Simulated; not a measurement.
# Charge state −1 of Be_Si in SiO2 (P3_121), part 2 of 2

Wanted: the geometry of Be_Si at charge −1 in SiO2 (P3_121), and the states that it brings. We take a cell of 72 host atoms with 1 Si taken out and 1 Be put in.

Plane-wave PAW DFT, r2SCAN; relaxation and single points of a defect supercell at fixed charge in a uniform background.

So far: The structure; Relaxation, r2SCAN.

### Step 3. Levels and charges at this geometry

Level of this step: plane-wave PAW DFT, r2SCAN; single point of a charged defect supercell on the structure relaxed with r2SCAN; PAW set soft_1.

The relaxed structure is kept and the sampling changed to a 2×2×2 shifted mesh. This run also reports how far each state near the gap is spread, and the spin density at the nuclei.

The sampling is now a 2×2×2 shifted mesh.

Contents of qm1_M1.point/input.yaml:

```yaml
crystal:
  checkpoint: "../qm1_M1.relax.run"
  host: checkpoint
total_charge: -1
basis:
  ecutwfc: 500
  xc_grid: 2
hamiltonian:
  xc: r2scan
  pseudopotentials: { kind: paw, paw: { folder: soft_1 } }
kpoints:
  mp_grid: { grid: [2, 2, 2], shift: [0.5, 0.5, 0.5] }
magnetization:
  spin_polarized: true
  initial_magnetization: 1
  spin_locking: { lock_magnetization: hard }
scf:
  occupations: { method: fermi_dirac, width: 0.01 }
  max_iter: 100
output:
  forces: true
  eigenvalues: true
  charged_corrections:
    epsilon: [2.49, 2.49, 2.52]
    static_epsilon: [4.64, 4.64, 4.86]
    defect_position: [0.265514, 0.265514, 0.5]
  eigenstates: { localisation: true }
  populations: true
  efg: {}
checkpoint:
  read: "../qm1_M1.relax.run"
  write: "../qm1_M1.point.run"
  compress: false
  write_wavefunctions: false
  write_every: 100000
```

Run with:

```bash
$ dft run input.yaml --threads 4 --pin off --max-ram 15073MiB --backend cpu --events-out ev --progress --plain --runs-dir out
```

Numbers of over 12 decimals in the logs are rounded to 6 here.

What it wrote:

```text
[...]
crystal.checkpoint: the structure is that of <dir>, a `relax` run, at its step 8: its result, under r2scan at a charge of -1 e; 72 atoms read, 0 with a starting moment; crystal.structure_sha256 for this input is
[...]
Crystal: 72 atoms, lattice volume = 908.797 Å³
Basis set: ecut = 500 eV, 23025 PW (Γ), exchange–correlation on 144×144×160 points (8 copies of the dense FFT grid, shifted against one another)
Bands: 264, of which v1, the nominal top of the filled ones, is band 192 counted from 1 (191 counted from 0)
Symmetry: 1 space group operations
[...]
k-points: 4 of 8 (time reversal used)
[...]
Stability of the state it starts from, as read at its close in the collinear treatment: not read, because the mixer in use, unlike msr1, does not test its closes by its own steps (another_mixer); its run was given moments
Starting moments: Σ|m| = 1 μB on 72 of 72 sites; this step starts from the density that it was given
[...]
SCF iter  10: F=-42167.104667 eV  HF=-42167.104667 eV  |F-HF|=2.91e-11  |Δ(HF+E_count)|=   1.58e-9  Δρ=3.01e-7 (↑2.57e-7 ↓3.01e-7)  dr2=2.06e-9  dr2_τ=2.92e-11  dr2_m=8.48e-11  M=1.000 μB ∫|m|=1.140 μB  ethr=3.87e-12  ⟨swp⟩=2.5  Hψ=4076  notcnv=0
SCF 1 converged in 10 iterations: F = -42167.104667 eV  dr2 = 2.06e-9
[...]
this state was not tested for a lower state beside it, because the mixer in use, unlike msr1, does not test its closes by its own steps (another_mixer; see scf.mixing.algorithm and scf.lower_state_search)
SCF converged after 10 iterations
Magnetization: 1.0000 μB (192.0000 up, 191.0000 down)
Absolute magnetization: 1.1406 μB (∫|ρ↑−ρ↓|, with the PAW one-centre terms)
[...]
Per-site moments (μB) at R_I (Å): [(-7.203199130315295e-6, 0.664970), (-0.00112908, 0.658137), (-1.2705402854199131e-5, 0.661631), [... 69 left out ...]
Free energy (F): -42167.104667 eV
[...]
Internal energy: -42167.104667 eV  (E = F + TS)
E sigma→0 (E₀):  -42167.104667 eV
Entropy (-TS):   -0.000000 eV (-0.000 meV/atom)
Fermi energy:    3.000221 (↑ 5.705047, ↓ 3.000221) eV
[...]
--- Forces (eV/Å), atoms counted from 1 ---
  atom   1  Si    -0.00076833     0.00066187     0.00233733
  atom   2  Si     0.00722790     0.00104458     0.00618156
  [... 1 atom left out ...]
  atom   4  O     -0.00572788    -0.00112160     0.00476003
  [... 4 atoms left out ...]
  atom   9  O      0.00528072     0.00502435     0.00206386
  atom  10  Be    -0.00638851    -0.00861637    -0.00293825
  [... 1 atom left out ...]
  atom  12  Si    -0.00012200     0.00045101    -0.00632268
  [... 1 atom left out ...]
  atom  14  O      0.00414117    -0.00194575    -0.00101023
  [... 1 atom left out ...]
  atom  16  O     -0.00373658    -0.00068350    -0.00440073
  [... 13 atoms left out ...]
  atom  30  Si     0.00069986    -0.00040108    -0.00216854
  [... 7 atoms left out ...]
  atom  38  Si    -0.00049277     0.00291986     0.01007872
  [... 6 atoms left out ...]
  atom  45  O     -0.00296827     0.00255934     0.00361553
  [... 27 atoms left out ...]
  max |Σ_I F_I| component: 3.84e-4 eV/Å
--- PAW observables at the nuclei: V_zz in 10²¹ V/m², potentials from the cell's mean, atoms counted from 1 ---
  [... 2 lines on atoms farther from the defect left out ...]
  atom   2  Si V_zz =    -2.775271   η = 0.3016   by run symmetry: allowed
            electrostatic potential = -1354.323449 V   contact ρ = 12845.642288 e/Å³   contact ρ_s (e/Å³): all electrons -0.135729, valence -0.131582
  [... 2 lines on atoms farther from the defect left out ...]
  atom   4  O  V_zz =    -7.951401   η = 0.3535   by run symmetry: allowed
[...]
atom   9  O  V_zz =    -5.634912   η = 0.4154   by run symmetry: allowed
[...]
atom  10  Be V_zz =    -0.135643   η = 0.6124   by run symmetry: allowed
[...]
atom  12  Si V_zz =    -2.791040   η = 0.3029   by run symmetry: allowed
[...]
atom  14  O  V_zz =    -5.538712   η = 0.4512   by run symmetry: allowed
[...]
atom  16  O  V_zz =    -7.906833   η = 0.3370   by run symmetry: allowed
[...]
atom  30  Si V_zz =    -3.242371   η = 0.3568   by run symmetry: allowed
[...]
atom  38  Si V_zz =    -3.215078   η = 0.3614   by run symmetry: allowed
[...]
atom  45  O  V_zz =    +9.195615   η = 0.1329   by run symmetry: allowed
[...]
F Makov-Payne    = n/a  (the rows are of the electrons' constant alone; dft place-levels tells what screens the charge)
[...]
--- Band table (eV; the first three rows and the last of 8) ---
[...]
[... further k-points left out ...]
--- Löwdin populations: 72 sites ---
  site symbol       q [e]    m [muB]
     0     Si      2.2037    -0.0001
     1     Si      2.2301    -0.0108
  [... 1 atom left out ...]
     3      O      6.8459     0.3020
  [... 4 atoms left out ...]
     8      O      6.9175     0.1776
     9     Be      0.3828    -0.0056
  [... 1 atom left out ...]
    11     Si      2.2303    -0.0107
  [... 1 atom left out ...]
    13      O      6.9197     0.1733
  [... 1 atom left out ...]
    15      O      6.8479     0.2986
  [... 13 atoms left out ...]
    29     Si      2.2393    -0.0067
  [... 7 atoms left out ...]
    37     Si      2.2389    -0.0069
  [... 6 atoms left out ...]
    44      O      6.7935     0.0048
  [... 27 atoms left out ...]
  spilling = 0.013722 (of n_electrons = 383.000000)
```

Elapsed: 4.8 min, on 4 threads of Arm Neoverse V1, shared host; peak memory 6.2 GiB.

Under r2SCAN at a 2×2×2 shifted mesh the largest force component on this structure is 0.01 eV/Å.

From eigenstates.tsv, first k-point; energies on the run's zero. The participation number counts the atoms that a state is spread over, of 72; bands count from 0.

```tsv
spin	band	energy (eV)	occupation	participation	largest share on	share
down	185	1.924	1.00	7.8	O16	0.32
down	186	2.123	1.00	8.5	O16	0.18
down	187	2.231	1.00	6.4	O9	0.26
down	188	2.535	1.00	6.7	O16	0.19
down	189	2.795	1.00	6.1	O14	0.24
down	190	2.842	1.00	4.5	O9	0.33
down	191	3.158	0.00	5.4	O4	0.26
down	192	9.297	0.00	63.4	O61	0.02
down	193	9.989	0.00	53.9	O49	0.04
down	194	10.049	0.00	49.9	O13	0.04
down	195	10.248	0.00	56.1	O67	0.04
up	186	1.786	1.00	26.2	O4	0.08
up	187	1.908	1.00	12.0	O16	0.18
up	188	2.264	1.00	4.7	O9	0.34
up	189	2.275	1.00	7.1	O14	0.23
up	190	2.378	1.00	6.6	O14	0.25
up	191	2.533	1.00	5.3	O14	0.30
up	192	9.289	0.00	63.6	O61	0.02
up	193	9.983	0.00	54.2	O49	0.04
up	194	10.039	0.00	50.4	O13	0.04
up	195	10.241	0.00	56.3	O67	0.04
up	196	10.735	0.00	54.2	O27	0.03
```

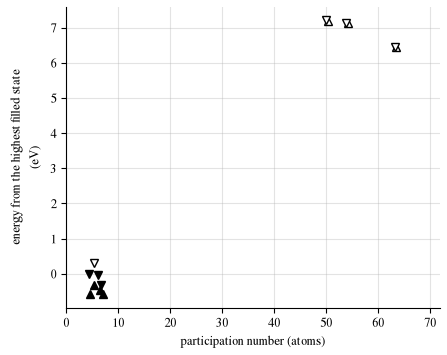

States next to the filling edge at the first k-point: energy against spread. Filled marks are occupied, open marks empty; triangles up and down are the spins.

Under r2SCAN at the first k-point of a 2×2×2 shifted mesh, the highest filled state is spin down, spread over 4 of 72 atoms, and the lowest empty one, 0.32 eV above it, is spin down, spread over 5 of 72 atoms.

Valence electrons by atom (Löwdin), nearest atoms first, with the excess over far atoms of the same element, which can also hold differences between inequivalent host sites (the log counts sites from 0):

```tsv
atom	distance from the centre (Å)	electrons	excess
Be10	0.07	0.383	-
O4	1.58	6.846	0.049
O16	1.58	6.848	0.051
O9	1.64	6.917	0.121
O14	1.64	6.920	0.123
Si2	2.97	2.230	0.025
Si12	2.98	2.230	0.025
Si38	3.01	2.239	0.034
```

The largest moments in the atoms' spheres: O4 0.22, O16 0.22, O9 0.13, O14 0.12, O6 0.02, O17 0.02 μB.

Isotropic hyperfine couplings from the contact spin densities (Fermi contact term with core polarisation, no dipolar part), the largest:

```tsv
atom	isotope	distance from the centre (Å)	contact spin density (e/Å³)	A (MHz)
O4	17O	1.58	0.274	-24.7
O16	17O	1.58	0.271	-24.3
Si2	29Si	2.97	-0.136	17.9
Si12	29Si	2.98	-0.134	17.7
O9	17O	1.64	0.136	-12.2
O14	17O	1.64	0.131	-11.8
Si38	29Si	3.01	-0.0809	10.7
Si30	29Si	3.01	-0.0792	10.4
Be10	9Be	0.07	-0.0469	4.4
O44	17O	4.16	0.0220	-2.0
```

From the caveats of place-levels on the r2SCAN run of this state at a 2×2×2 shifted mesh, each cut to its opening words:

- charge −1 (1 μB): its displacements don't fall off away from the defect: farther atoms stand 0.025 Å off the host's places
- charge −1 (1 μB): flagged: stability check not made

### Step 4. Results

* charge: −1
* total moment: 1.00 μB, locked in the input
* energy gained in the first finished relaxation of this state as set up: 3.06 eV, from the randomly displaced start
* largest displacement from the ideal sites: 0.09 Å
* neighbours of Be10: O 1.59, O 1.60, O 1.62, O 1.62, Si 2.99, Si 2.99, Si 3.01, Si 3.01 Å
* correction by place-levels, image charge and alignment (r2SCAN): 0.55 eV
* move of Be10 off its site: 0.07 Å
* highest filled state at the first k-point: spin down, spread over 4 of 72 atoms
* lowest empty state at the first k-point: 0.32 eV above it, spin down, spread over 5 of 72 atoms
* largest moment in an atom's sphere: 0.22 μB on O4; 1 other comes within a tenth of that
* largest contact hyperfine coupling: -25 MHz (17O, O4)

At charge −1 the cell relaxes by 3.06 eV from its start (a figure that depends in part on that start) in its first finished relaxation; after the last one (r2SCAN) atoms stand up to 0.09 Å from the ideal sites; at the first k-point the highest filled state is spread over 4 of 72 atoms and the lowest empty one lies 0.32 eV above it. place-levels (r2SCAN) holds charge −1 at 1 μB, and puts (0/−1) at 1.32 eV and (−1/−2) at 2.65 eV above the valence top, with a gap of 6.60 eV. The energy fell by 3.055 eV from the randomly displaced start; against the sites as typed, Si12 ends farthest off, by 0.09 Å, once the mean shift is taken out. Against a neutral run at the same places, place-levels reads the difference in charge as narrow (1.26 Å where it is widest against the cell, wide from 1.48 Å); the carrier so read can be that of either run. What this leaves open: r2SCAN makes the gap too small and tends to spread out bound carriers.

[Logs are printed without paths, hosts, clocks, repeated set-up lines and the standing remarks that a program may print on its own settings, such as how far it seeks lower states.]

[Hosts, paths, dates, database ids (printed as entryN), source tags and the programs' standing remarks are cut or masked in the printed files.]

[A defect's name tells the site on which it was built; relaxed atoms can leave that site.]

[For some hosts the program warned that the k-mesh of the response run may be too coarse for force constants and the static dielectric constant; such warnings are not shown here.]
